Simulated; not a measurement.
# CH₅B (triplet): trial inputs and their diagnosis at distance B1–H4 along a hydrogen transfer = 1.290 Å

2 inputs are run for CH₅B (triplet) as typed; the log has to tell whether the result can be used and what must change.

Computed with an electronic-structure code, Gaussian basis. Level: the settings change from run to run.

**1. The geometry**

The geometry derives from fragments relaxed apart (PBE0/def2-TZVP) and kept rigid, so it is no stationary point. A hydrogen atom is moved between rigid fragments.

7 atoms, charge 0, spin multiplicity 3.

Atoms are counted from 1 here; the program's logs count them from 0.

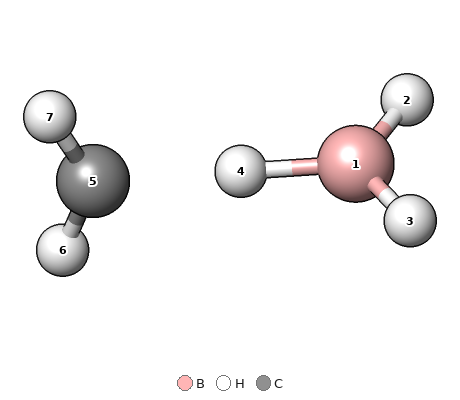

The geometry (boron pink, hydrogen white, carbon grey); atoms are numbered from 1 in the order of the file.

**2. Try 1**

in.yaml reads:

```yaml
crystal:
  periodic: [false, false, false]
  atoms:
    - {symbol: B, position_ang: [-1.521653, 0.000000, 0.000000]}
    - {symbol: H, position_ang: [-2.118387, 1.033571, 0.000000]}
    - {symbol: H, position_ang: [-2.118387, -1.033571, 0.000000]}
    - {symbol: H, position_ang: [-0.231653, 0.000000, 0.000000]}
    - {symbol: C, position_ang: [1.434347, 0.000000, 0.000000]}
    - {symbol: H, position_ang: [1.848815, 0.000000, 0.996161]}
    - {symbol: H, position_ang: [1.848815, 0.000000, -0.996161]}
basis:
  gaussian: {orbitals: def2-mTZVP, point_charges: [{charge: 0.50, position_ang: [5.050, -0.435, 0.922]}]}
magnetization: {spin_polarized: false, initial_magnetization: 2}
correlation: {method: fic_mrcisd_q, electrons: valence, active_space: {window: {electrons: 4, orbitals: 4}, states: [{multiplicity: 3, irrep: T2g, weights: [1]}]}}
scf: {lower_state_search: full}
```

Started as:

```bash
$ dft run in.yaml --threads 1 --pin off --events-out ev --progress --plain --max-ram 2393MiB
```

Log:

```text
Functional definition: HF
  name "HF"
  cite "Fock, Z. Phys. 61, 126 (1930) doi:10.1007/BF01340294"
  parent pbe
  exchange = exact_x
  correlation = 0
931 factors; integrals over basis functions are off by at most 2.3e-7 eV
mean field evaluation 1: about -1774.8367 eV, gradient 1.6e1 eV
mean field evaluation 2: about -1774.8351 eV, gradient 1.6e1 eV
mean field evaluation 4: about -1776.5734 eV, gradient 2.8e0 eV
mean field evaluation 8: about -1776.6678 eV, gradient 6.9e-4 eV
mean field evaluation 16: about -1687.9087 eV, gradient 5.7e1 eV
mean field evaluation 32: about -1776.6678 eV, gradient 1.1e-4 eV
mean field evaluation 64: about -1775.7362 eV, gradient 7.8e0 eV
mean field evaluation 96: about -1776.6678 eV, gradient 1.5e-6 eV
mean field -1776.66782006 eV, -65.2913381185 hartree, gradient 1.5e-6 eV, S^2 2.000000; 6 other end points of the search recorded, 0 dependent functions left out
reference -1776.66782006 eV, -65.2913381185 hartree; 9, 7 occupied and 44, 46 virtual orbitals, 931 factors
Error: the irrep T2g is not accepted for these orbitals, which take A, or 1 to 1
```

Wall time 0.78 s (1 thread of Arm Neoverse V2, shared host).

Diagnosis: The run stopped with an error. The symmetry label isn't in the molecule's group. Cure: name an irrep that the log lists.

**3. Try 2**

in.yaml reads:

```yaml
crystal:
  periodic: [false, false, false]
  atoms:
    - {symbol: B, position_ang: [-1.521653, 0.000000, 0.000000]}
    - {symbol: H, position_ang: [-2.118387, 1.033571, 0.000000]}
    - {symbol: H, position_ang: [-2.118387, -1.033571, 0.000000]}
    - {symbol: H, position_ang: [-0.231653, 0.000000, 0.000000]}
    - {symbol: C, position_ang: [1.434347, 0.000000, 0.000000]}
    - {symbol: H, position_ang: [1.848815, 0.000000, 0.996161]}
    - {symbol: H, position_ang: [1.848815, 0.000000, -0.996161]}
basis:
  gaussian: {orbitals: cc-pVDZ}
magnetization: {spin_polarized: true, initial_magnetization: 3}
hamiltonian: {xc: hf}
output: {forces: true, orbitals: {seedname: orbitals}}
```

The command is unchanged.

Log:

```text
Error: a molecule whose nuclei and cores have a total charge of 16 cannot have a net charge of 0 together with 3 unpaired electrons
```

Wall time 0.03 s (1 thread of Arm Neoverse V2, shared host).

What is wrong: The run was refused. The number of unpaired electrons doesn't fit the electron count. To mend it, make charge and initial_magnetization agree.

**4. How the runs ended**

| try | level | ended | cause | time |
| --- | --- | --- | --- | --- |
| 1 | MRCISD+Q(4,4)/def2-mTZVP | stopped by an error | the symmetry label isn't in the molecule's group | 0.78 s |
| 2 | HF/cc-pVDZ | refused | the number of unpaired electrons doesn't fit the electron count | 0.03 s |

1 stopped by an error, 1 refused.
